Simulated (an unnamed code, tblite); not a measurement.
# Fe tetrafluorophthalocyanine (C32H12F4FeN8): which spin state is lowest

Aim: set other spin states of Fe tetrafluorophthalocyanine (C32H12F4FeN8) against its triplet, on many levels of theory.

Method: as each input shows; program: unnamed code, Gaussian basis.

Plan: singlet, relaxed (GFN1-xTB, GFN2-xTB, PBE0-D4/def2-SVP, PBE-D4/def2-SVP, r2SCAN-D4/def2-SVP, ωB97X-V/def2-SVP, B97M-V/def2-SVP, HF/STO-3G, MP2/def2-SVP); quintet, relaxed (GFN1-xTB, GFN2-xTB, PBE0-D4/def2-SVP, PBE-D4/def2-SVP, r2SCAN-D4/def2-SVP, ωB97X-V/def2-SVP, B97M-V/def2-SVP, HF/STO-3G, MP2/def2-SVP); the triplet's energies come from earlier runs.

## (1) The relaxed structure

The geometry is that of the triplet, from an earlier relaxation (PBE-D4/def2-SVP).

57 atoms, charge 0, spin multiplicity 3.

Atoms are counted from 1 here; the program's logs count them from 0.

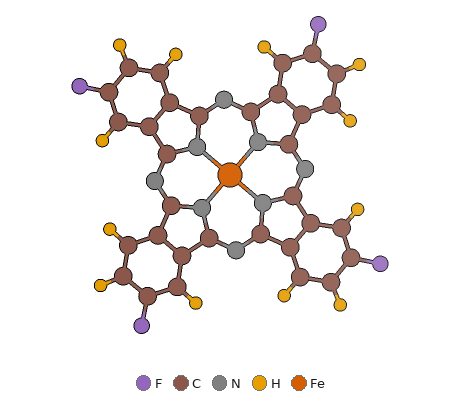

The geometry (fluorine purple, carbon brown, nitrogen grey, hydrogen amber, iron orange).

Formally the metal is d6. No spin-orbit coupling is included.

## (2) Relaxing the singlet

The input, in.yaml:

```yaml
crystal:
  periodic: [false, false, false]
  atoms:
    - {symbol: F, position_ang: [-7.706425, -1.341857, 0.002217]}
    - {symbol: C, position_ang: [-6.530293, -0.691043, 0.002462]}
    - {symbol: C, position_ang: [-6.554378, 0.722730, 0.001411]}
    - {symbol: C, position_ang: [-5.355327, 1.442704, 0.001833]}
    - {symbol: C, position_ang: [-4.154566, 0.714643, 0.003202]}
    - {symbol: C, position_ang: [-4.154172, -0.698259, 0.003816]}
    - {symbol: C, position_ang: [-5.345735, -1.434991, 0.003521]}
    - {symbol: C, position_ang: [-2.756606, -1.112187, 0.003810]}
    - {symbol: N, position_ang: [-2.390179, -2.383517, 0.003408]}
    - {symbol: C, position_ang: [-1.120954, -2.755455, 0.002159]}
    - {symbol: N, position_ang: [-0.000696, -1.933999, 0.001480]}
    - {symbol: C, position_ang: [1.116897, -2.759597, 0.000068]}
    - {symbol: N, position_ang: [2.388723, -2.395992, -0.000375]}
    - {symbol: C, position_ang: [2.758387, -1.124659, -0.000157]}
    - {symbol: N, position_ang: [1.933078, -0.005453, 0.000020]}
    - {symbol: C, position_ang: [2.754668, 1.113086, 0.000619]}
    - {symbol: N, position_ang: [2.387707, 2.384129, 0.001261]}
    - {symbol: C, position_ang: [1.118596, 2.756199, 0.001650]}
    - {symbol: N, position_ang: [-0.001647, 1.934719, 0.001971]}
    - {symbol: C, position_ang: [-1.119337, 2.760351, 0.002171]}
    - {symbol: N, position_ang: [-2.391084, 2.396782, 0.002205]}
    - {symbol: C, position_ang: [-2.761089, 1.125614, 0.002736]}
    - {symbol: N, position_ang: [-1.935410, 0.006410, 0.003394]}
    - {symbol: C, position_ang: [-0.704743, 4.156595, 0.002011]}
    - {symbol: C, position_ang: [-1.443465, 5.347955, 0.001191]}
    - {symbol: C, position_ang: [-0.701142, 6.532602, 0.000114]}
    - {symbol: F, position_ang: [-1.350865, 7.710224, -0.001088]}
    - {symbol: C, position_ang: [0.712231, 6.553168, -0.000595]}
    - {symbol: C, position_ang: [1.433762, 5.353738, 0.000029]}
    - {symbol: C, position_ang: [0.707341, 4.153158, 0.001464]}
    - {symbol: C, position_ang: [4.152186, 0.698882, 0.000456]}
    - {symbol: C, position_ang: [5.344369, 1.434706, 0.001367]}
    - {symbol: C, position_ang: [6.528491, 0.689980, 0.002137]}
    - {symbol: F, position_ang: [7.705048, 1.340103, 0.003312]}
    - {symbol: C, position_ang: [6.551871, -0.723799, 0.001754]}
    - {symbol: C, position_ang: [5.352199, -1.442922, 0.000367]}
    - {symbol: C, position_ang: [4.151977, -0.714105, -0.000100]}
    - {symbol: C, position_ang: [0.702334, -4.155768, -0.001059]}
    - {symbol: C, position_ang: [1.441068, -5.347171, -0.003961]}
    - {symbol: C, position_ang: [0.698632, -6.531796, -0.004607]}
    - {symbol: F, position_ang: [1.348343, -7.709488, -0.007477]}
    - {symbol: C, position_ang: [-0.714705, -6.552338, -0.002844]}
    - {symbol: C, position_ang: [-1.436299, -5.352901, -0.000146]}
    - {symbol: C, position_ang: [-0.709689, -4.152381, 0.000962]}
    - {symbol: H, position_ang: [-7.530946, 1.227677, 0.000626]}
    - {symbol: H, position_ang: [-5.343913, 2.542076, 0.000813]}
    - {symbol: H, position_ang: [-5.356960, -2.533241, 0.004410]}
    - {symbol: H, position_ang: [-2.541823, 5.357073, 0.001912]}
    - {symbol: H, position_ang: [1.218304, 7.529342, -0.001219]}
    - {symbol: H, position_ang: [2.533123, 5.343741, -0.001087]}
    - {symbol: H, position_ang: [5.356457, 2.532998, 0.001879]}
    - {symbol: H, position_ang: [7.528041, -1.229494, 0.002497]}
    - {symbol: H, position_ang: [5.339693, -2.542252, 0.000143]}
    - {symbol: H, position_ang: [2.539393, -5.356738, -0.005266]}
    - {symbol: H, position_ang: [-1.220538, -7.528655, -0.004141]}
    - {symbol: H, position_ang: [-2.535611, -5.342763, 0.000656]}
    - {symbol: Fe, position_ang: [-0.001121, 0.000542, 0.001807]}
basis:
  gaussian: {orbitals: def2-SVP, fitting: {mean_field: def2-universal-jkfit}}
hamiltonian: {xc: pbe, dispersion: d4}
scf: {lower_state_search: "off"}
output: {orbitals: {seedname: orbitals}}
relax: {f_tol: 0.03, max_steps: 70}
```

Launch:

```
$ dft run in.yaml --threads 4 --pin off --events-out ev --progress --plain --max-ram 66560MiB --backend cuda --devices 0, --max-vram 37GiB
```

Output:

```text
Functional definition: PBE
  name "PBE"
  cite "Perdew, Burke & Ernzerhof, Phys. Rev. Lett. 77, 3865 (1996) doi:10.1103/PhysRevLett.77.3865"
  parent pbe
  parameter kappa = 0.804
  parameter beta = 0.06672455060314922
  exchange = pbe_x(kappa = kappa, mu = beta*pi^2/3)
  correlation = pbe_c(beta = beta)
these checks for a lower state are left out or cut short: stability, starts, cluster_reference, orbital_swaps, neighbouring_geometries, increment
3804 factors; integrals over basis functions are off by at most 2.1e-1 eV
mean field evaluation 1: about -90397.3964 eV, gradient 1.3e2 eV
mean field evaluation 2: about -90152.5884 eV, gradient 3.5e2 eV
mean field evaluation 4: about -90356.8906 eV, gradient 2.1e2 eV
mean field evaluation 8: about -90442.0284 eV, gradient 1.8e1 eV
mean field evaluation 16: about -90442.5984 eV, gradient 2.5e-5 eV
mean field -90442.59838658 eV, -3323.7041865117 hartree, gradient 7.9e-6 eV, S^2 0.000000; 0 other end points of the search recorded, 0 dependent functions left out
the calculation of the forces begins
reference -90442.59847417 eV, -3323.7041897305 hartree; 161, 161 occupied and 546, 546 virtual orbitals, 3804 factors
relax step   1: F+E_penalty+E_count = -90445.66159610 eV  Δ(F+E_penalty+E_count) = +0.000e0 eV  max|allowed force component| = 3.695e-1 eV/Å  Δτ_max = 0.0000 Å  (83 SCF iters, accepted)
these checks for a lower state are left out or cut short: stability, starts, cluster_reference, orbital_swaps, neighbouring_geometries, increment
3804 factors; integrals over basis functions are off by at most 2.1e-1 eV
mean field -90442.62007300 eV, -3323.7049834732 hartree, gradient 2.9e-6 eV, S^2 0.000000; 0 other end points of the search recorded, 0 dependent functions left out
the calculation of the forces begins
reference -90442.62016069 eV, -3323.7049866957 hartree; 161, 161 occupied and 546, 546 virtual orbitals, 3804 factors
relax step   2: F+E_penalty+E_count = -90445.68526921 eV  Δ(F+E_penalty+E_count) = -2.367e-2 eV  max|allowed force component| = 1.711e-1 eV/Å  Δτ_max = 0.0134 Å  (44 SCF iters, accepted)
these checks for a lower state are left out or cut short: stability, starts, cluster_reference, orbital_swaps, neighbouring_geometries, increment
3804 factors; integrals over basis functions are off by at most 2.1e-1 eV
mean field evaluation 32: about -90442.6241 eV, gradient 8.0e-4 eV
mean field -90442.62411030 eV, -3323.7051318411 hartree, gradient 9.2e-6 eV, S^2 0.000000; 0 other end points of the search recorded, 0 dependent functions left out
the calculation of the forces begins
reference -90442.62419808 eV, -3323.7051350671 hartree; 161, 161 occupied and 546, 546 virtual orbitals, 3804 factors
relax step   3: F+E_penalty+E_count = -90445.69249231 eV  Δ(F+E_penalty+E_count) = -7.223e-3 eV  max|allowed force component| = 3.292e-2 eV/Å  Δτ_max = 0.0377 Å  (37 SCF iters, accepted)
these checks for a lower state are left out or cut short: stability, starts, cluster_reference, orbital_swaps, neighbouring_geometries, increment
3804 factors; integrals over basis functions are off by at most 2.1e-1 eV
mean field -90442.62443697 eV, -3323.7051438460 hartree, gradient 5.1e-6 eV, S^2 0.000000; 0 other end points of the search recorded, 0 dependent functions left out
the calculation of the forces begins
reference -90442.62452481 eV, -3323.7051470740 hartree; 161, 161 occupied and 546, 546 virtual orbitals, 3804 factors
relax step   4: F+E_penalty+E_count = -90445.69319413 eV  Δ(F+E_penalty+E_count) = -7.018e-4 eV  max|allowed force component| = 3.372e-2 eV/Å  Δτ_max = 0.0139 Å  (33 SCF iters, accepted)
these checks for a lower state are left out or cut short: stability, starts, cluster_reference, orbital_swaps, neighbouring_geometries, increment
3804 factors; integrals over basis functions are off by at most 2.1e-1 eV
mean field -90442.62504300 eV, -3323.7051661173 hartree, gradient 4.5e-6 eV, S^2 0.000000; 0 other end points of the search recorded, 0 dependent functions left out
the calculation of the forces begins
reference -90442.62513085 eV, -3323.7051693455 hartree; 161, 161 occupied and 546, 546 virtual orbitals, 3804 factors
relax step   5: F+E_penalty+E_count = -90445.69351594 eV  Δ(F+E_penalty+E_count) = -3.218e-4 eV  max|allowed force component| = 8.497e-3 eV/Å  Δτ_max = 0.0032 Å  (24 SCF iters, accepted)
Total energy: -90445.69360378 eV, -3323.8179336460 hartree
Atom 0 at    -7.703526    -1.347484     0.027573 Å, force     0.000685     0.000380    -0.000102 eV/Å
Atom 1 at    -6.529846    -0.691858     0.014406 Å, force     0.002045    -0.004440    -0.000855 eV/Å
Atom 2 at    -6.552671     0.717379    -0.017137 Å, force    -0.000386     0.002632    -0.001583 eV/Å
Atom 3 at    -5.348789     1.437620    -0.032102 Å, force    -0.002264     0.001589    -0.000004 eV/Å
Atom 4 at    -4.151085     0.710663    -0.015350 Å, force     0.003381    -0.002418    -0.001496 eV/Å
Atom 5 at    -4.152359    -0.698572     0.023542 Å, force     0.002813     0.000744     0.002613 eV/Å
Atom 6 at    -5.340754    -1.435800     0.034664 Å, force    -0.002170     0.000113     0.001860 eV/Å
Atom 7 at    -2.750295    -1.111098     0.026810 Å, force     0.003454     0.004348    -0.005196 eV/Å
Atom 8 at    -2.391182    -2.384044     0.005620 Å, force    -0.000051    -0.003354     0.000214 eV/Å
Atom 9 at    -1.120083    -2.750110    -0.016205 Å, force    -0.001500     0.002985     0.003596 eV/Å
Atom 10 at    -0.003737    -1.919494     0.004925 Å, force     0.001912    -0.008394    -0.000257 eV/Å
Atom 11 at     1.109960    -2.748900     0.024095 Å, force    -0.005535     0.002197    -0.003129 eV/Å
Atom 12 at     2.382842    -2.389653     0.003237 Å, force     0.004284    -0.002632     0.000306 eV/Å
Atom 13 at     2.748962    -1.118601    -0.016914 Å, force     0.000477     0.000914     0.003004 eV/Å
Atom 14 at     1.918482    -0.002281     0.004762 Å, force     0.008356     0.002929     0.000957 eV/Å
Atom 15 at     2.748013     1.111418     0.025532 Å, force    -0.004434    -0.005369    -0.004925 eV/Å
Atom 16 at     2.388846     2.384342     0.004745 Å, force     0.000212     0.003646     0.000306 eV/Å
Atom 17 at     1.117726     2.750403    -0.016206 Å, force     0.001680    -0.002871     0.004374 eV/Å
Atom 18 at     0.001442     1.919772     0.005460 Å, force    -0.002460     0.008497     0.000192 eV/Å
Atom 19 at    -1.112269     2.749181     0.026058 Å, force     0.005891    -0.002488    -0.004508 eV/Å
Atom 20 at    -2.385157     2.389953     0.005624 Å, force    -0.004493     0.002715     0.000454 eV/Å
Atom 21 at    -2.751314     1.118923    -0.015062 Å, force     0.000541    -0.001627     0.002401 eV/Å
Atom 22 at    -1.920792     0.002510     0.006086 Å, force    -0.008392    -0.001199     0.001359 eV/Å
Atom 23 at    -0.699876     4.151276     0.022176 Å, force     0.001139    -0.002879     0.002563 eV/Å
Atom 24 at    -1.437243     5.339590     0.033061 Å, force     0.000465     0.001111     0.001855 eV/Å
Atom 25 at    -0.693414     6.528736     0.012423 Å, force    -0.004582    -0.001706    -0.001078 eV/Å
Atom 26 at    -1.349120     7.702357     0.025272 Å, force    -0.000263     0.000104    -0.000056 eV/Å
Atom 27 at     0.715820     6.551710    -0.019207 Å, force     0.001945    -0.000457    -0.001739 eV/Å
Atom 28 at     1.436183     5.347897    -0.033878 Å, force     0.001745     0.002511     0.000403 eV/Å
Atom 29 at     0.709354     4.150120    -0.016802 Å, force    -0.002491    -0.002482    -0.002478 eV/Å
Atom 30 at     4.150044     0.698910     0.022074 Å, force    -0.002324    -0.000447     0.002773 eV/Å
Atom 31 at     5.338458     1.436155     0.033525 Å, force     0.001948    -0.000111     0.002061 eV/Å
Atom 32 at     6.527539     0.692238     0.013308 Å, force    -0.001837     0.004382    -0.001209 eV/Å
Atom 33 at     7.701237     1.347861     0.026801 Å, force    -0.000817    -0.000493    -0.000059 eV/Å
Atom 34 at     6.550349    -0.716991    -0.018541 Å, force     0.000469    -0.002818    -0.001178 eV/Å
Atom 35 at     5.346467    -1.437248    -0.033795 Å, force     0.002528    -0.001778    -0.000313 eV/Å
Atom 36 at     4.148773    -0.710307    -0.017081 Å, force    -0.003927     0.002193    -0.001979 eV/Å
Atom 37 at     0.697548    -4.150993     0.019808 Å, force    -0.001297     0.002910     0.001772 eV/Å
Atom 38 at     1.434883    -5.339340     0.029241 Å, force    -0.000345    -0.001049     0.001680 eV/Å
Atom 39 at     0.691007    -6.528444     0.008459 Å, force     0.004411     0.001561    -0.000920 eV/Å
Atom 40 at     1.346698    -7.702091     0.019863 Å, force     0.000307    -0.000169     0.000087 eV/Å
Atom 41 at    -0.718268    -6.551392    -0.021850 Å, force    -0.001671     0.000656    -0.001152 eV/Å
Atom 42 at    -1.438601    -5.347564    -0.035078 Å, force    -0.001862    -0.002307     0.000176 eV/Å
Atom 43 at    -0.711724    -4.149801    -0.017916 Å, force     0.002565     0.002252    -0.001937 eV/Å
Atom 44 at    -7.528266     1.224010    -0.031676 Å, force     0.001197     0.000993     0.001597 eV/Å
Atom 45 at    -5.337326     2.536795    -0.058200 Å, force    -0.001305    -0.001469    -0.001481 eV/Å
Atom 46 at    -5.351897    -2.533961     0.060980 Å, force    -0.001079     0.001371     0.000217 eV/Å
Atom 47 at    -2.535400     5.350383     0.059458 Å, force     0.001232     0.002130     0.000290 eV/Å
Atom 48 at     1.222367     7.527335    -0.034112 Å, force     0.000951    -0.000916     0.001822 eV/Å
Atom 49 at     2.535361     5.336684    -0.059863 Å, force    -0.001440     0.000609    -0.001877 eV/Å
Atom 50 at     5.349627     2.534307     0.060169 Å, force     0.000889    -0.001346     0.000072 eV/Å
Atom 51 at     7.525947    -1.223627    -0.032951 Å, force    -0.001271    -0.000961     0.001423 eV/Å
Atom 52 at     5.335004    -2.536425    -0.060074 Å, force     0.001376     0.001708    -0.001469 eV/Å
Atom 53 at     2.533066    -5.350196     0.054588 Å, force    -0.001271    -0.002096     0.000304 eV/Å
Atom 54 at    -1.224849    -7.526993    -0.036705 Å, force    -0.000971     0.000751     0.001338 eV/Å
Atom 55 at    -2.537804    -5.336292    -0.060070 Å, force     0.001490    -0.000640    -0.001743 eV/Å
Atom 56 at    -0.001156     0.000139     0.013629 Å, force     0.000053    -0.000016     0.000653 eV/Å
Dipole moment:    -0.000772     0.000848    -0.004117 e Å
Checks for a lower state left out: stability, starts, cluster_reference, orbital_swaps, neighbouring_geometries, increment
```

It took 38 s on 1 × H100 (card shared with other runs) with 4 threads of AMD EPYC 7R13, shared host; peak host memory 1.2 GiB.

Step by step:

```tsv
step	energy from step 1 (eV)	largest force component (eV/Å)
1	0.0000	0.3695
2	-0.0237	0.1711
3	-0.0309	0.0329
4	-0.0316	0.0337
5	-0.0319	0.0085
```

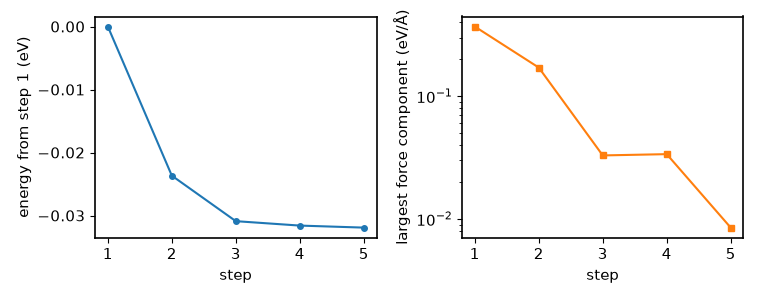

Energy and force, step by step.

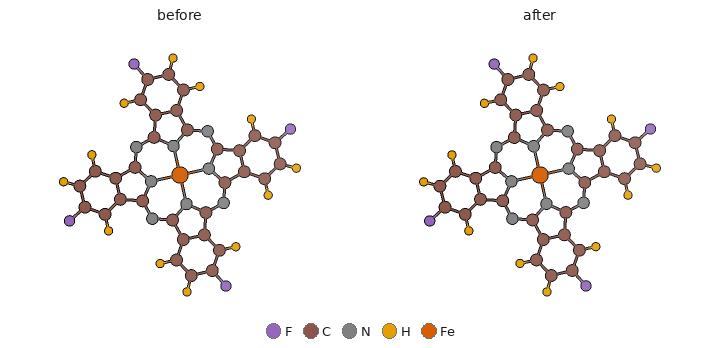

Before and after, at one scale.

Distances of close pairs at the start and the end, largest changes first:

```tsv
bond	before (Å)	after (Å)	change (Å)
N11–Fe57	1.935	1.920	-0.015
N23–Fe57	1.934	1.920	-0.015
N15–Fe57	1.934	1.920	-0.015
N19–Fe57	1.934	1.920	-0.015
C14–C37	1.453	1.458	+0.005
C5–C22	1.453	1.458	+0.005
C12–C38	1.456	1.461	+0.005
C20–C24	1.456	1.461	+0.005
```

## (3) Singlet, GFN1-xTB

Tight binding, by tblite at 300 K electronic temperature and without a spin-polarisation term:

```python
tblite.interface.Calculator('GFN1-xTB', numbers, positions, charge=0, uhf=0).singlepoint()
```

Energy -3354.5364 eV, HOMO -10.90 eV, LUMO -9.64 eV.

## (4) Singlet, GFN2-xTB

Tight binding, by tblite at 300 K electronic temperature and without a spin-polarisation term:

```python
tblite.interface.Calculator('GFN2-xTB', numbers, positions, charge=0, uhf=0).singlepoint()
```

Energy -3273.3555 eV, HOMO -9.70 eV, LUMO -8.92 eV.

## (5) Singlet, PBE0-D4/def2-SVP

start.molden holds the orbitals of an earlier run on this state, given as this run's starting guess.

The input, in.yaml:

```yaml
crystal:
  periodic: [false, false, false]
  atoms:
    - {symbol: F, position_ang: [-7.703526, -1.347484, 0.027573]}
    - {symbol: C, position_ang: [-6.529846, -0.691858, 0.014406]}
    - {symbol: C, position_ang: [-6.552671, 0.717379, -0.017137]}
    - {symbol: C, position_ang: [-5.348789, 1.437620, -0.032102]}
    - {symbol: C, position_ang: [-4.151085, 0.710663, -0.015350]}
    - {symbol: C, position_ang: [-4.152359, -0.698572, 0.023542]}
    - {symbol: C, position_ang: [-5.340754, -1.435800, 0.034664]}
    - {symbol: C, position_ang: [-2.750295, -1.111098, 0.026810]}
    - {symbol: N, position_ang: [-2.391182, -2.384044, 0.005620]}
    - {symbol: C, position_ang: [-1.120083, -2.750110, -0.016205]}
    - {symbol: N, position_ang: [-0.003737, -1.919494, 0.004925]}
    - {symbol: C, position_ang: [1.109960, -2.748900, 0.024095]}
    - {symbol: N, position_ang: [2.382842, -2.389653, 0.003237]}
    - {symbol: C, position_ang: [2.748962, -1.118601, -0.016914]}
    - {symbol: N, position_ang: [1.918482, -0.002281, 0.004762]}
    - {symbol: C, position_ang: [2.748013, 1.111418, 0.025532]}
    - {symbol: N, position_ang: [2.388846, 2.384342, 0.004745]}
    - {symbol: C, position_ang: [1.117726, 2.750403, -0.016206]}
    - {symbol: N, position_ang: [0.001442, 1.919772, 0.005460]}
    - {symbol: C, position_ang: [-1.112269, 2.749181, 0.026058]}
    - {symbol: N, position_ang: [-2.385157, 2.389953, 0.005624]}
    - {symbol: C, position_ang: [-2.751314, 1.118923, -0.015062]}
    - {symbol: N, position_ang: [-1.920792, 0.002510, 0.006086]}
    - {symbol: C, position_ang: [-0.699876, 4.151276, 0.022176]}
    - {symbol: C, position_ang: [-1.437243, 5.339590, 0.033061]}
    - {symbol: C, position_ang: [-0.693414, 6.528736, 0.012423]}
    - {symbol: F, position_ang: [-1.349120, 7.702357, 0.025272]}
    - {symbol: C, position_ang: [0.715820, 6.551710, -0.019207]}
    - {symbol: C, position_ang: [1.436183, 5.347897, -0.033878]}
    - {symbol: C, position_ang: [0.709354, 4.150120, -0.016802]}
    - {symbol: C, position_ang: [4.150044, 0.698910, 0.022074]}
    - {symbol: C, position_ang: [5.338458, 1.436155, 0.033525]}
    - {symbol: C, position_ang: [6.527539, 0.692238, 0.013308]}
    - {symbol: F, position_ang: [7.701237, 1.347861, 0.026801]}
    - {symbol: C, position_ang: [6.550349, -0.716991, -0.018541]}
    - {symbol: C, position_ang: [5.346467, -1.437248, -0.033795]}
    - {symbol: C, position_ang: [4.148773, -0.710307, -0.017081]}
    - {symbol: C, position_ang: [0.697548, -4.150993, 0.019808]}
    - {symbol: C, position_ang: [1.434883, -5.339340, 0.029241]}
    - {symbol: C, position_ang: [0.691007, -6.528444, 0.008459]}
    - {symbol: F, position_ang: [1.346698, -7.702091, 0.019863]}
    - {symbol: C, position_ang: [-0.718268, -6.551392, -0.021850]}
    - {symbol: C, position_ang: [-1.438601, -5.347564, -0.035078]}
    - {symbol: C, position_ang: [-0.711724, -4.149801, -0.017916]}
    - {symbol: H, position_ang: [-7.528266, 1.224010, -0.031676]}
    - {symbol: H, position_ang: [-5.337326, 2.536795, -0.058200]}
    - {symbol: H, position_ang: [-5.351897, -2.533961, 0.060980]}
    - {symbol: H, position_ang: [-2.535400, 5.350383, 0.059458]}
    - {symbol: H, position_ang: [1.222367, 7.527335, -0.034112]}
    - {symbol: H, position_ang: [2.535361, 5.336684, -0.059863]}
    - {symbol: H, position_ang: [5.349627, 2.534307, 0.060169]}
    - {symbol: H, position_ang: [7.525947, -1.223627, -0.032951]}
    - {symbol: H, position_ang: [5.335004, -2.536425, -0.060074]}
    - {symbol: H, position_ang: [2.533066, -5.350196, 0.054588]}
    - {symbol: H, position_ang: [-1.224849, -7.526993, -0.036705]}
    - {symbol: H, position_ang: [-2.537804, -5.336292, -0.060070]}
    - {symbol: Fe, position_ang: [-0.001156, 0.000139, 0.013629]}
basis:
  gaussian: {orbitals: def2-SVP, fitting: {mean_field: def2-universal-jkfit}, initial_orbitals: start.molden}
hamiltonian: {xc: pbe0, dispersion: d4}
scf: {omitted_lower_state_checks: [starts]}
output: {orbitals: {seedname: orbitals}}
```

Same command.

Output (excerpt; [...] marks lines left out):

```text
Functional definition: PBE0
  name "PBE0"
  cite "Adamo & Barone, J. Chem. Phys. 110, 6158 (1999) doi:10.1063/1.478522"
  cite "Perdew, Burke & Ernzerhof, Phys. Rev. Lett. 77, 3865 (1996) doi:10.1103/PhysRevLett.77.3865"
  parent pbe
[...]
3804 factors; integrals over basis functions are off by at most 2.1e-1 eV
[...]
mean field -90443.41588400 eV, -3323.7342289880 hartree, gradient 1.2e-5 eV, S^2 0.000000; 0 other end points of the search recorded, 0 dependent functions left out
reference -90443.41595023 eV, -3323.7342314217 hartree; 161, 161 occupied and 546, 546 virtual orbitals, 3804 factors
Total energy: -90446.08016318 eV, -3323.8321394418 hartree
Checks for a lower state left out: starts
```

Wall time 14 s (1 × H100 (card shared with other runs) with 4 threads of AMD EPYC 7R13, shared host); peak host memory 1.1 GiB.

From the report: HOMO -5.59 eV, LUMO -3.23 eV.

[end of part 1 of 4]
